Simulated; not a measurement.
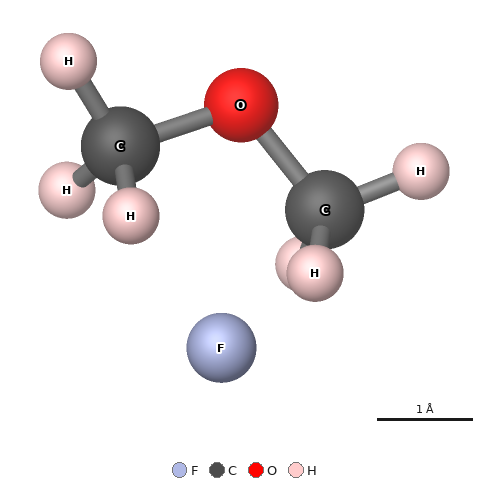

Figure 1. The input geometry (ball-and-stick view, seen at a tilt).

Single-point calculation of C2H6FO (charge −1)

C2H6FO, charge −1, computed with RKS revPBE-D4/def2-TZVPPD.

The geometry is a complex of two molecules. The geometry comes from this level: PBE0-D4/def2-TZVPD.

Input file
```yaml
crystal:
  periodic: [false, false, false]
  atoms:
    - {symbol: F, position_ang: [-0.534098, -0.156330, -2.372141]}
    - {symbol: C, position_ang: [1.173312, -0.244278, 0.060337]}
    - {symbol: O, position_ang: [0.330791, 0.590875, 0.829032]}
    - {symbol: C, position_ang: [-1.026066, 0.346818, 0.516644]}
    - {symbol: H, position_ang: [1.178031, -1.271097, 0.468886]}
    - {symbol: H, position_ang: [2.188653, 0.158237, 0.140171]}
    - {symbol: H, position_ang: [0.826264, -0.275018, -0.990041]}
    - {symbol: H, position_ang: [-1.372671, -0.585624, 0.998005]}
    - {symbol: H, position_ang: [-1.607829, 1.178516, 0.927904]}
    - {symbol: H, position_ang: [-1.156388, 0.257900, -0.578698]}
basis:
  gaussian: {orbitals: "def2-TZVPPD.json"}
total_charge: -1
hamiltonian: {xc: {name: revPBE}, dispersion: d4}
```

Launched with:
```bash
dft run in.yaml --threads 4 --pin off --events-out ev --progress --plain --max-ram 9574MiB
```

The program's output
```
Functional definition: revPBE
  name "revPBE"
  cite "Zhang & Yang, Phys. Rev. Lett. 80, 890 (1998) doi:10.1103/PhysRevLett.80.890"
  cite "Perdew, Burke & Ernzerhof, Phys. Rev. Lett. 77, 3865 (1996) doi:10.1103/PhysRevLett.77.3865"
  parameter kappa = 1.245
  parameter beta = 0.06672455060314922
  exchange = pbe_x(kappa = kappa, mu = beta*pi^2/3)
  correlation = pbe_c(beta = beta)
1083 factors; their error is unknown
mean field evaluation 1: about -6933.0497 eV, gradient 4.0e1 eV
mean field evaluation 2: about -6926.4073 eV, gradient 7.0e1 eV
mean field evaluation 4: about -6936.7787 eV, gradient 6.3e0 eV
mean field evaluation 8: about -6936.8581 eV, gradient 3.0e-1 eV
mean field evaluation 16: about -6936.8230 eV, gradient 1.4e-4 eV
mean field -6936.82298344 eV, -254.9235426938 hartree, gradient 7.0e-5 eV, S^2 0.000000; 0 other end points of the search recorded, 0 dependent functions left out
reference -6936.82304698 eV, -254.9235450288 hartree; 18, 18 occupied and 238, 238 virtual orbitals, 1083 factors
Total energy: -6937.34278155 eV, -254.9426449221 hartree
```

Summary

| quantity | value |
| --- | --- |
| outcome | converged |
| total energy | −6937.3428 eV |
| mean-field energy | −6936.8230 eV |
| dispersion energy | −0.5197 eV |
| SCF solution under orbital rotations | stable |
| hardware | 4 threads of Arm Neoverse V2, 23 GiB of memory available, shared host |
| wall time | 1.9 s (CPU time 6.6 s) |
| peak memory | 0.49 GiB |
